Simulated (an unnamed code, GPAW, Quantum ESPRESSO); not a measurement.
# Angle-resolved view of the (110) face of bcc Rb (4-atom slab), part 3 of 7

How far below the vacuum do the levels of the (110) face of bcc Rb (4-atom slab) lie, and where along the normal do they sit?

unnamed code, Quantum ESPRESSO 7.5 and GPAW 26.7.0; DFT, PBE, plane-wave PAW, default files, scalar-relativistic (the session's first sound run).

So far, work function, upper face (eV): step 3 (relaxing the atoms) 2.26; step 4 (bands by layer) 2.26.

**5. With LDA**

This step: DFT, LDA, plane-wave PAW, default files, scalar-relativistic (unnamed code).

The run is repeated with LDA on the same cell, to see how much the levels hang on the functional.

input.yaml

```yaml
crystal:
  lattice:
    - [4.8540723882, 0.0, 0.0]
    - [-6.4720965176, 4.5764633361, 0.0]
    - [0.0, 0.0, 27.8900005257]
  atoms:
    - { symbol: Rb, position: [0.0, 0.0, 0.713158844] }
    - { symbol: Rb, position: [0.0, 0.5, 0.571052948] }
    - { symbol: Rb, position: [0.0, 0.0, 0.428947052] }
    - { symbol: Rb, position: [0.0, 0.5, 0.286841156] }
kpoints:
  mp_grid: { grid: [14, 14, 1] }
scf:
  occupations: { method: fermi_dirac, width: 0.05 }
  n_extra_bands: 18
hamiltonian:
  xc: lda
  pseudopotentials: { kind: paw }
output:
  forces: true
  write_potential: true
  volumetric_format: []
  eigenstates:
    kpoints:
      - [0.5, 0.0, 0.0]
      - [0.45833333, 0.0, 0.0]
      - [0.41666667, 0.0, 0.0]
      - [0.375, 0.0, 0.0]
      - [0.33333333, 0.0, 0.0]
      - [0.29166667, 0.0, 0.0]
      # [... 32 more points ...]
      - [0.05, 0.05, 0.0]
      - [0.025, 0.025, 0.0]
    e_range: [-8.0, 4.0]
    unfold:
      supercell_matrix: [[1, 0, 0], [0, 1, 0], [0, 0, 1]]
      layers:
        axis: 3
        edges: [0.143421, 0.357894, 0.428947, 0.571053, 0.642106, 0.856579]
```

Run with:

```bash
$ dft run input.yaml --threads 4 --pin off --max-ram 12288MiB --backend cpu --events-out ev --progress --plain --runs-dir out
```

Numbers of over 12 decimals in the logs are rounded to 6 here.

The program printed:

```text
[...]
Crystal: 4 atoms, lattice volume = 619.562 Å³
Basis set: ecut = 420 eV, 12101 PW (Γ)
Bands: 36, of which v1, the nominal top of the filled ones, is band 18 counted from 1 (17 counted from 0)
Symmetry: 8 space group operations
[...]
k-points: 57 of 196
[...]
SCF iter   1: F=—  HF=-12682.715349 eV  |F-HF|=—  |Δ(HF+E_count)|=         —  Δρ=2.06e-3  dr2=9.13e-2  ethr=1.77e-3  ⟨swp⟩=9.8  Hψ=12760  notcnv=0  defer=154
[...]
SCF iter   7: F=-12682.709593 eV  HF=-12682.709593 eV  |F-HF|=7.51e-9  |Δ(HF+E_count)|=   2.61e-8  Δρ=1.15e-6  dr2=2.51e-8  ethr=2.78e-10  ⟨swp⟩=20.0  Hψ=18869  notcnv=0
SCF 1 converged in 7 iterations: F = -12682.709593 eV  dr2 = 2.51e-8
[...]
SCF converged after 7 iterations
Free energy (F): -12682.709593 eV
[...]
Internal energy: -12682.678158 eV  (E = F + TS)
E sigma→0 (E₀):  -12682.693876 eV
Entropy (-TS):   -0.031436 eV (-7.859 meV/atom)
Fermi energy:    0.069672 eV
[...]
--- Forces (eV/Å), atoms counted from 1 ---
  atom   1  Rb     0.00000000     0.00000000    -0.05340867
  atom   2  Rb    -0.00000000     0.00000000     0.00447384
  atom   3  Rb     0.00000000    -0.00000000    -0.00447384
  atom   4  Rb    -0.00000000    -0.00000000     0.05340867
  max |Σ_I F_I| component: 0.00e0 eV/Å
--- Band table (eV; the first three rows and the last of 57) ---
  k-point 0: bands = [... 14 lower, -12.7972, -12.7972, -1.8295, -1.4819, -0.9134, -0.2228, 0.8480, 1.2137, ... 14 higher]
  k-point 1: bands = [... 14 lower, -12.7993, -12.7991, -1.7829, -1.4364, -0.8689, -0.1780, 0.8688, 1.2444, ... 14 higher]
  k-point 2: bands = [... 14 lower, -12.8039, -12.8015, -1.6448, -1.3020, -0.7379, -0.0464, 0.9305, 1.3344, ... 14 higher]
  k-point 56: bands = [... 14 lower, -12.8445, -12.8119, 0.4081, 0.7679, 0.9667, 1.0523, 1.2112, 1.2239, ... 14 higher]
```

The job ended after 19 s (4 threads of Intel Xeon Platinum 8488C (Sapphire Rapids), shared host; peak memory 1.5 GiB; 75 s of CPU time).

This step gave:

```yaml
free_energy: -12682.7096 eV
energy_at_zero_smearing: -12682.6939 eV
smearing_term_ts: 0.03144 eV
fermi_energy: 0.06967 eV
work_function_upper_face: 2.410 eV
work_function_lower_face: 2.410 eV
```

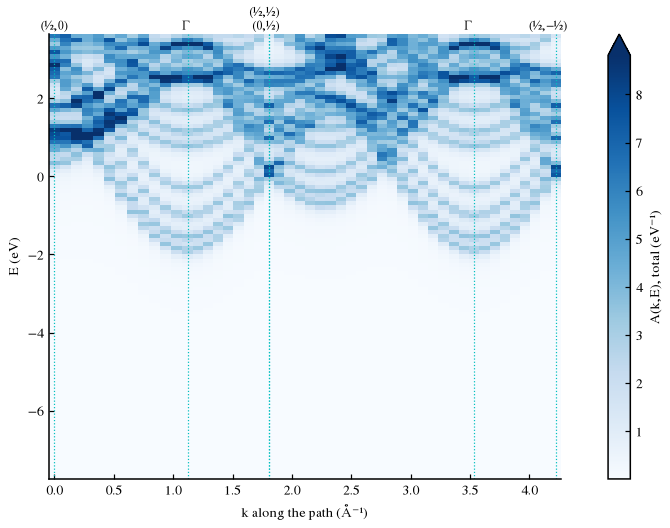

A(k,E), total over k along the path and E. Zero: Fermi level.

Peaks of A(k,E) at the labelled points: for each region the eleven nearest the zero at most, each over 6 % of that point's highest, and the highest may be left out; weight and spread sum the levels within three half widths or 0.3 eV, so near peaks share levels. Peaks of the spectral function, the first 40 of 109 rows:

| point | weight on | E (eV) | A (1/eV) | weight near the peak | rms spread of levels (eV) |
| --- | --- | --- | --- | --- | --- |
| (½,0) | total | 0.34 | 3.795 | 1 | 0 |
| (½,0) | total | 0.72 | 4.961 | 3 | 0.119 |
| (½,0) | total | 0.98 | 7.644 | 5 | 0.169 |
| (½,0) | total | 1.14 | 9.102 | 5 | 0.138 |
| (½,0) | total | 1.8 | 6.939 | 2 | 0.007 |
| (½,0) | total | 2.62 | 7.091 | 4 | 0.127 |
| (½,0) | total | 2.84 | 9.673 | 5 | 0.143 |
| (½,0) | total | 3.18 | 7.517 | 3 | 0.126 |
| (½,0) | top | 0.34 | 0.645 | 0.149 | 0 |
| (½,0) | top | 0.7 | 1.449 | 0.752 | 0.131 |
| (½,0) | top | 1 | 1.786 | 1.05 | 0.123 |
| (½,0) | top | 1.14 | 2.173 | 1.05 | 0.123 |
| (½,0) | top | 1.8 | 3.048 | 0.921 | 0.007 |
| (½,0) | top | 2.58 | 1.732 | 1.134 | 0.13 |
| (½,0) | top | 2.84 | 2.919 | 1.391 | 0.141 |
| (½,0) | top | 3.2 | 1.677 | 0.67 | 0.134 |
| (½,0) | middle | 0.34 | 1.334 | 0.382 | 0 |
| (½,0) | middle | 0.92 | 1.887 | 1.259 | 0.141 |
| (½,0) | middle | 1.16 | 2.973 | 1.543 | 0.144 |
| (½,0) | middle | 2.62 | 1.885 | 0.67 | 0.088 |
| (½,0) | middle | 2.92 | 1.651 | 1.507 | 0.231 |
| (½,0) | middle | 3.18 | 2.468 | 1.01 | 0.117 |
| (½,0) | middle | 3.58 | 1.758 | 0.638 | 0.07 |
| Γ | total | -1.9 | 3.497 | 1 | 0 |
| Γ | total | -1.56 | 3.555 | 1 | 0 |
| Γ | total | -0.98 | 3.418 | 1 | 0 |
| Γ | total | -0.3 | 3.342 | 1 | 0 |
| Γ | total | 0.78 | 3.552 | 1 | 0 |
| Γ | total | 1.14 | 3.62 | 1 | 0 |
| Γ | total | 1.72 | 3.567 | 1 | 0 |
| Γ | total | 2.48 | 8.157 | 4 | 0.123 |
| Γ | total | 2.74 | 5.347 | 4 | 0.123 |
| Γ | total | 3.1 | 4.794 | 3 | 0.134 |
| Γ | total | 3.38 | 9.136 | 4 | 0.139 |
| Γ | top | -1.9 | 0.592 | 0.153 | 0 |
| Γ | top | -1.56 | 1.175 | 0.346 | 0 |
| Γ | top | -0.98 | 1.099 | 0.326 | 0 |
| Γ | top | -0.3 | 0.733 | 0.215 | 0 |
| Γ | top | 0.78 | 1.094 | 0.31 | 0 |
| Γ | top | 1.14 | 1.187 | 0.337 | 0 |

The planar mean, electrostatic potential oscillates, so the rows of the table below give means over windows of 2 Å about each position, cut where the curve ends. Its maxima inside the range that stand out by 2 % of the span (Å: eV): 10.0: 2.02, 13.9: 2.02, 17.9: 2.02. Its minima: 8.0: -8.82, 11.9: -8.67, 16.0: -8.67, 19.9: -8.82.

From the Fermi level. Planar mean, electrostatic potential against z; means over each step:

| z (Å) | planar mean, electrostatic potential (eV) |
| --- | --- |
| 0 | 2.41 |
| 2 | 2.41 |
| 4 | 2.37 |
| 6 | 1.69 |
| 8 | -4.21 |
| 10 | 1.52 |
| 12 | -4.09 |
| 14 | 1.51 |
| 16 | -4.09 |
| 18 | 1.50 |
| 20 | -4.20 |
| 22 | 1.80 |
| 24 | 2.38 |
| 26 | 2.41 |

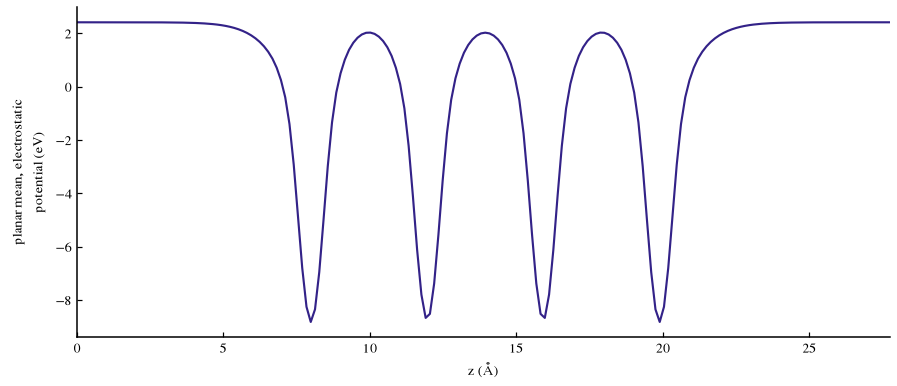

Planar mean, electrostatic potential against z.

Levels are drawn here with a half width of 0.1 eV, so heights of A(k,E) don't compare between steps with other widths.

Side by side:

| quantity | this run | base run | difference |
| --- | --- | --- | --- |
| work function, upper face (eV) | 2.4103 | 2.2632 | 0.147 |
| work function, lower face (eV) | 2.4103 | 2.2632 | 0.147 |

The two runs differ clearly in the work function, upper face: 2.41 eV against 2.26 eV.

(Continued in part 4 of 7.)

[Logs are printed without paths, hosts, clocks, repeated set-up lines and the standing remarks that a program may print on its own settings, such as how far it seeks lower states.]

[Hosts, paths, dates, database ids (printed as entryN), source tags and the programs' standing remarks are cut or masked in the printed files.]

[Maps of the electrostatic potential energy from the unnamed code leave out the sawtooth potential of an applied field or a dipole correction, so their vacuum need not be flat; work functions include it.]
